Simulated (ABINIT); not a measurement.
**A GW chain in ABINIT: Si3NiP4 (I-42m)**

How does a plane-wave GW calculation on Si3NiP4 (I-42m) run from the first input to the gap?

Calculated with ABINIT 10.8.3; LDA and many-body steps on it, plane waves.

## 1. The structure

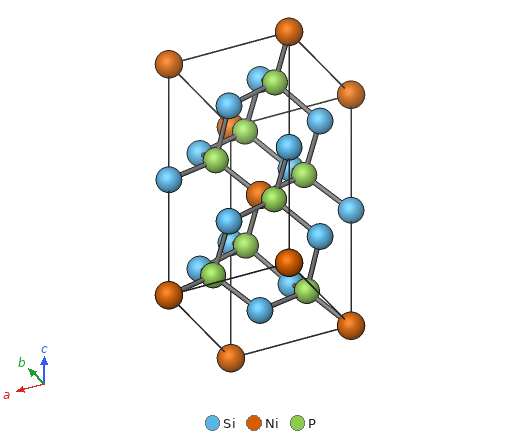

The starting structure, seen from a free direction (silicon blue, nickel orange, phosphorus green). This picture shows the conventional cell, with its axes. Bonds to atoms that aren't drawn are left out. Some periodic images of atoms are drawn too.

Structure file:

```cif
data_structure
_symmetry_space_group_name_H-M 'P 1'
_symmetry_Int_Tables_number 1
_cell_length_a 6.3319
_cell_length_b 6.3319
_cell_length_c 6.3319
_cell_angle_alpha 131.911
_cell_angle_beta 131.911
_cell_angle_gamma 70.370
_cell_volume 137.78
loop_
_atom_site_label
_atom_site_type_symbol
_atom_site_fract_x
_atom_site_fract_y
_atom_site_fract_z
_atom_site_occupancy
Si1 Si 0.50000 0.50000 0.00000 1
Si2 Si 0.25000 0.75000 0.50000 1
Si3 Si 0.75000 0.25000 0.50000 1
Ni4 Ni 0.00000 0.00000 0.00000 1
P5 P 0.63860 0.12420 0.00000 1
P6 P 0.87580 0.87580 0.51440 1
P7 P 0.12420 0.63860 0.00000 1
P8 P 0.36140 0.36140 0.48560 1
```

The cell and positions come from the Crystallography Open Database and are kept as given unless a step says otherwise.

## 2. Ground state

This step: ABINIT 10.8.3; DFT, LDA, plane waves, norm-conserving pseudopotentials.

The ground-state density comes first.

Input file run.abi:

```
acell 3*1.0 Angstrom
rprim 
  -2.579900000000 2.579900000000 5.175000000000
  2.579900000000 -2.579900000000 5.175000000000
  2.579900000000 2.579900000000 -5.175000000000
ntypat 3
znucl 14 28 15
natom 8
typat 1 1 1 2 3 3 3 3
xred 
  0.500000000000 0.500000000000 0.000000000000
  0.250000000000 0.750000000000 0.500000000000
  0.750000000000 0.250000000000 0.500000000000
  0.000000000000 0.000000000000 0.000000000000
  0.638600000000 0.124200000000 0.000000000000
  0.875800000000 0.875800000000 0.514400000000
  0.124200000000 0.638600000000 0.000000000000
  0.361400000000 0.361400000000 0.485600000000
pp_dirpath "pseudos"
pseudos "Si.upf, Ni.upf, P.upf"
ecut 45
ngkpt 4 4 4
nshiftk 1
shiftk 0 0 0
kptopt 1
chksymbreak 0
nband 33
occopt 1
tolvrs 1e-08
nstep 60
prtwf 0
optforces 0
optstress 0
indata_prefix "in"
outdata_prefix "out"
tmpdata_prefix "tmp"
```

The run is started by

```bash
$ OMP_NUM_THREADS=1 mpirun -n 4 abinit run.abi > log
```

Numbers of over 12 decimals in the logs are rounded to 6 here.

What it wrote:

```text
.Version 10.8.3 of ABINIT. v10.8.2 released Aug 2026.

 Symmetries : space group I-4 2 m (#121); Bravais tI (body-center tetrag.)
================================================================================
 Values of the parameters that define the memory need of the present run
     intxc =       0    ionmov =       0      iscf =       7    lmnmax =       6
     lnmax =       6     mgfft =      75  mpssoang =       3    mqgrid =    3001
     natom =       8  nloc_mem =       1    nspden =       1   nspinor =       1
    nsppol =       1      nsym =       8    n1xccc =    2501    ntypat =       3
    occopt =       1   xclevel =       1
-    mband =          33        mffmem =           1         mkmem =           4
       mpw =       13427          nfft =      421875          nkpt =          13
================================================================================
  Rough estimation (10% accuracy) of disk space for files :
================================================================================

--------------------------------------------------------------------------------
------------- Echo of variables that govern the present computation ------------
--------------------------------------------------------------------------------
 -outvars: echo values of preprocessed input variables --------
            acell      1.8897261259E+00  1.8897261259E+00  1.8897261259E+00 Bohr

      chksymbreak           0
             ecut      4.50000000E+01 Hartree
-          fftalg         312

              ixc       -1012
              kpt      0.00000000E+00  0.00000000E+00  0.00000000E+00
                       2.50000000E-01  0.00000000E+00  0.00000000E+00
                       5.00000000E-01  0.00000000E+00  0.00000000E+00
                       2.50000000E-01  2.50000000E-01  0.00000000E+00
                       5.00000000E-01  2.50000000E-01  0.00000000E+00
                      -2.50000000E-01  2.50000000E-01  0.00000000E+00
                       5.00000000E-01  5.00000000E-01  0.00000000E+00
                       2.50000000E-01  2.50000000E-01  2.50000000E-01
                      -2.50000000E-01  2.50000000E-01  2.50000000E-01
                       5.00000000E-01  5.00000000E-01  2.50000000E-01
                      -2.50000000E-01  5.00000000E-01  2.50000000E-01
[...]
kptrlatt        4    0    0      0    4    0      0    0    4
          kptrlen      3.90024355E+01
P           mkmem           4
            natom           8
            nband          33
            ngfft          75      75      75
             nkpt          13
            nstep          60
             nsym           8
           ntypat           3
              occ      2.000000  2.000000  2.000000  2.000000  2.000000  2.000000
                       2.000000  2.000000  2.000000  2.000000  2.000000  2.000000
                       2.000000  2.000000  2.000000  2.000000  2.000000  2.000000
                       2.000000  2.000000  2.000000  2.000000  2.000000  2.000000
                       2.000000  0.000000  0.000000  0.000000  0.000000  0.000000
[...]
optforces           0
        optstress           0
            prtwf           0
            rprim     -2.5799000000E+00  2.5799000000E+00  5.1750000000E+00
[...]
spgroup         121

           tolvrs      1.00000000E-08

             xred      5.0000000000E-01  5.0000000000E-01 -1.0795284546E-17
[...]
znucl       14.00000   28.00000   15.00000

================================================================================

 chkinp: Checking input parameters for consistency.

================================================================================
== DATASET  1 ==================================================================
-   mpi_nproc: 4, omp_nthreads: 1 (-1 if OMP is not activated)

--- !DatasetInfo
iteration_state: {dtset: 1, }
dimensions: {natom: 8, nkpt: 13, mband: 33, nsppol: 1, nspinor: 1, nspden: 1, mpw: 13427, }
cutoff_energies: {ecut:  45.0, pawecutdg:  -1.0, }
electrons: {nelect:   5.00000000E+01, charge:   0.00000000E+00, occopt:   1.00000000E+00, tsmear:   1.00000000E-02, }

 Real(R)+Recip(G) space primitive vectors, cartesian coordinates (Bohr,Bohr^-1):
 R(1)= -4.8753044  4.8753044  9.7793327  G(1)=  0.0000000  0.1025577  0.0511282
 R(2)=  4.8753044 -4.8753044  9.7793327  G(2)=  0.1025577  0.0000000  0.0511282
 R(3)=  4.8753044  4.8753044 -9.7793327  G(3)=  0.1025577  0.1025577  0.0000000
 Unit cell volume ucvol=  9.2976393E+02 bohr^3
 Angles (23,13,12)=  1.31910791E+02  1.31910791E+02  7.03699595E+01 degrees

 getcut: wavevector=  0.0000  0.0000  0.0000  ngfft=  75  75  75
         ecut(hartree)=     45.000   => boxcut(ratio)=   2.04828

--- Pseudopotential description ------------------------------------------------
- Si Generated using ONCVPSP code by D. R. Hamann
- 14.00000   4.00000  180309                  znucl, zion, pspdat
12 -1012 2 -1 1510                            pspcod,pspxc,lmax,lloc,mmax
     nproj     2     2     2
  pspatm : epsatm=    6.67003958
         --- l  ekb(1:nproj) -->
[...]
pspatm: atomic psp has been read  and splines computed

- Ni Generated using ONCVPSP code by D. R. Hamann
- 28.00000  18.00000  201201                  znucl, zion, pspdat
[...]
- P Generated using ONCVPSP code by D. R. Hamann
- 15.00000   5.00000  180309                  znucl, zion, pspdat
12 -1012 2 -1 1298                            pspcod,pspxc,lmax,lloc,mmax
     nproj     2     2     2
  pspatm : epsatm=    7.03163270
         --- l  ekb(1:nproj) -->
[...]
pspatm: atomic psp has been read  and splines computed

   3.39067299E+03                                ecore*ucvol(ha*bohr**3)
--------------------------------------------------------------------------------

_setup2: Arith. and geom. avg. npw (full set) are   13406.734   13406.727

================================================================================

--- !BeginCycle
iteration_state: {dtset: 1, }
solver: {iscf: 7, nstep: 60, nline: 4, wfoptalg: 0, }
tolerances: {tolvrs: 1.00E-08, }

     iter   Etot(hartree)      deltaE(h)  residm     vres2
 ETOT  1  -198.81027915188    -1.988E+02 1.267E-01 8.690E+04
 ETOT  2  -193.04080554241     5.769E+00 1.787E-01 2.546E+05
 ETOT  3  -203.82032409641    -1.078E+01 7.299E-02 7.262E+04
 ETOT  4  -205.95758979549    -2.137E+00 2.709E-02 3.825E+04
 ETOT  5  -207.81336690250    -1.856E+00 1.935E-02 7.841E+03
 ETOT  6  -207.72102964459     9.234E-02 1.247E-02 8.905E+03
 ETOT  7  -198.21205718973     9.509E+00 2.429E-02 1.368E+05
 ETOT  8  -206.52749511460    -8.315E+00 4.343E-03 2.208E+04
 ETOT  9  -208.30763647874    -1.780E+00 5.612E-03 7.978E+02
 ETOT 10  -208.34048274412    -3.285E-02 1.954E-03 3.494E+02
[...]
ETOT 20  -208.36118819054     1.899E-09 1.386E-05 1.459E-04
 ETOT 21  -208.36118819667    -6.130E-09 1.725E-05 2.312E-05
 ETOT 22  -208.36118819784    -1.165E-09 8.701E-06 9.819E-08
 ETOT 23  -208.36118819784    -2.302E-12 9.242E-06 3.788E-08
 ETOT 24  -208.36118819785    -7.873E-12 7.743E-06 9.210E-09

 At SCF step   24       vres2   =  9.21E-09 < tolvrs=  1.00E-08 =>converged.

--- !ResultsGS
iteration_state: {dtset: 1, }
comment   : Summary of ground state results
lattice_vectors:
- [ -4.8753044,   4.8753044,   9.7793327, ]
- [  4.8753044,  -4.8753044,   9.7793327, ]
- [  4.8753044,   4.8753044,  -9.7793327, ]
lattice_lengths: [  11.96547,   11.96547,   11.96547, ]
lattice_angles: [131.911, 131.911,  70.370, ] # degrees, (23, 13, 12)
lattice_volume:   9.2976393E+02
convergence: {deltae: -7.873E-12, res2:  9.210E-09, residm:  7.743E-06, diffor:  0.000E+00, }
etotal    :  -2.08361188E+02
entropy   :   0.00000000E+00
fermie    :   2.44153470E-01
cartesian_stress_tensor: null
pressure_GPa: null
xred      :
- [  5.0000E-01,   5.0000E-01,  -1.0795E-17, Si]
- [  2.5000E-01,   7.5000E-01,   5.0000E-01, Si]
- [  7.5000E-01,   2.5000E-01,   5.0000E-01, Si]
- [  0.0000E+00,   0.0000E+00,   0.0000E+00, Ni]
- [  6.3860E-01,   1.2420E-01,   1.1703E-17,  P]
- [  8.7580E-01,   8.7580E-01,   5.1440E-01,  P]
- [  1.2420E-01,   6.3860E-01,  -2.8172E-17,  P]
- [  3.6140E-01,   3.6140E-01,   4.8560E-01,  P]
cartesian_forces: null
force_length_stats: {min: null, max: null, mean: null, }

 Integrated electronic density in atomic spheres:
 ------------------------------------------------
 Atom  Sphere_radius  Integrated_density
[...]
================================================================================

 ----iterations are completed or convergence reached----

 Mean square residual over all n,k,spin=   28.640E-09; max=  77.431E-07
 reduced coordinates (array xred) for    8 atoms
[...]
0.000000000000      0.000000000000      0.000000000000
       0.638600000000      0.124200000000      0.000000000000
       0.875800000000      0.875800000000      0.514400000000
       0.124200000000      0.638600000000     -0.000000000000
       0.361400000000      0.361400000000      0.485600000000
 rms dE/dt=  0.0000E+00; max dE/dt=  0.0000E+00; dE/dt below (all hartree)
    1       0.000000000000      0.000000000000      0.000000000000
    2       0.000000000000      0.000000000000      0.000000000000
    3       0.000000000000      0.000000000000      0.000000000000
    4       0.000000000000      0.000000000000      0.000000000000
    5       0.000000000000      0.000000000000      0.000000000000
    6       0.000000000000      0.000000000000      0.000000000000
    7       0.000000000000      0.000000000000      0.000000000000
    8       0.000000000000      0.000000000000      0.000000000000

 cartesian coordinates (angstrom) at end:
    1     -0.000000    -0.000000     5.175000
    2      2.579900     0.000000     2.587500
    3      0.000000     2.579900     2.587500
    4      0.000000     0.000000     0.000000
    5     -1.327101     1.327101     3.947490
    6      1.327101     1.327101     6.402510
    7      1.327101    -1.327101     3.947490
    8      1.252799     1.252799     1.227510
 length scales=  1.889726125908  1.889726125908  1.889726125908 bohr
              =  1.000000000000  1.000000000000  1.000000000000 angstroms
 prteigrs : about to open file out_EIG
 Fermi (or HOMO) energy (hartree) =   0.24415   Average Vxc (hartree)=  -0.38006
 Eigenvalues (hartree) for nkpt=  13  k points:
 kpt#   1, nband= 33, wtk=  0.01563, kpt=  0.0000  0.0000  0.0000 (reduced coord)
  -3.51834   -2.07921   -2.07921   -2.07812   -0.28785   -0.16565   -0.16228   -0.16228
  -0.09828   -0.08763    0.01720    0.02090    0.04571    0.04571    0.05820    0.09282
   0.09282    0.12306    0.13168    0.13168    0.16144    0.18380    0.22904    0.24415
   0.24415    0.26259    0.26951    0.32327    0.32327    0.32693    0.33238    0.37028
   0.37028
 prteigrs : prtvol=0 or 1, do not print more k-points.

--- !EnergyTerms
iteration_state     : {dtset: 1, }
comment             : Components of total free energy in Hartree
kinetic             :  9.38723730821944E+01
hartree             :  9.19702848013934E+01
xc                  : -3.42018621118911E+01
Ewald energy        : -1.04028324013763E+02
psp_core            :  3.64681064599987E+00
local_psp           : -2.39042451911156E+02
non_local_psp       : -2.05780186906255E+01
total_energy        : -2.08361188197848E+02
total_energy_eV     : -5.66979677072317E+03
band_energy         : -1.78919718778512E+01

== END DATASET(S) ==============================================================
================================================================================

 -outvars: echo values of variables after computation  --------
           etotal     -2.0836118820E+02
            nband          33
             nkpt          13
          spgroup         121
 [... the other variables as echoed above ...]

 Calculation completed.
```

Wall time 4.2 min (4 MPI ranks of Arm Neoverse V1, shared host); peak memory 0.74 GiB.

Numbers from this step:

* total energy: -5669.7968 eV
* gap: 0.3001 eV
* k of the valence top: 0, 0, 0
* k of the conduction bottom: 0.5, 0.5, 0.5
* least direct gap: 0.5018 eV

The gap is indirect, with the least direct gap 0.20 eV higher.

(Continued in part 2 of 3.)

[Paths, hosts, dates, memory and timing lines, banners, echoed tables and standing remarks are left out of the program output.]

[Logs are printed without paths, hosts, clocks, repeated set-up lines and the standing remarks that a program may print on its own settings, such as how far it seeks lower states.]

[Runs of the session that timed out or met a known fault of the program may be left out.]

[Hosts, paths, dates, database ids (printed as entryN), source tags and the programs' standing remarks are cut or masked in the printed files.]

[G0W0 gaps are taken among the corrected bands and points alone; a level outside them can change the order at an edge.]

[Where the unnamed code stands beside ABINIT at settings called matched, ABINIT's density can come from a denser mesh and the files from another edition; pairs whose starting gaps differed by over 0.03 eV were left out, so agreement reads better than it is.]
